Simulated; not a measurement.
# The crystal structure of In₇Pd₃

In₇Pd₃, cubic, space group Im3̄m (No. 229); a = 9.429 Å. Cell and atoms were relaxed with PBEsol.

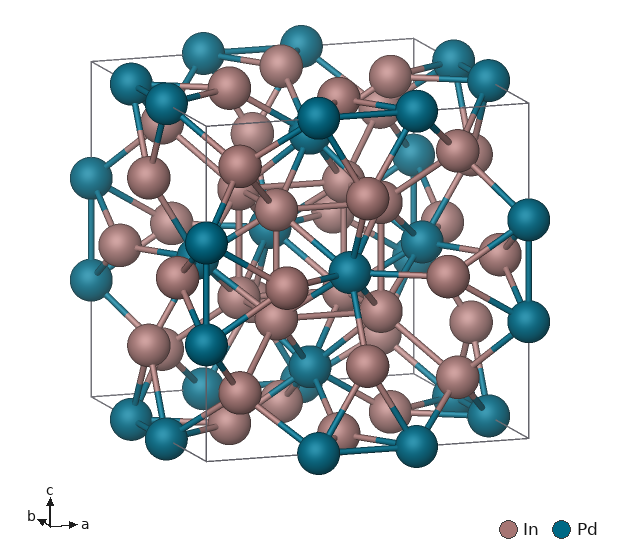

Thin lines mark the conventional cell.

Of the 28 In atoms in the cell, 12 have four Pd neighbours, 2.76 Å away. The other 16 have four In and three Pd neighbours, four at 2.78–2.86 Å and three at 3.06 Å. Around each Pd lie eight In and one Pd, at the corners of a distorted tricapped trigonal prism, 2.76–2.86 Å away.

The conventional cell holds 4 formula units in 838.3 Å³, which makes a density of 8.90 g/cm³. Whether In₇Pd₃ takes this structure at room conditions isn't tested here.

Cost of the run (cell relaxation, PBEsol, In7Pd3, 20 atoms, k-mesh 6×6×6, cutoff 420 eV): 75 s of wall time on 4 threads of Intel Xeon Platinum 8488C (Sapphire Rapids), shared host.
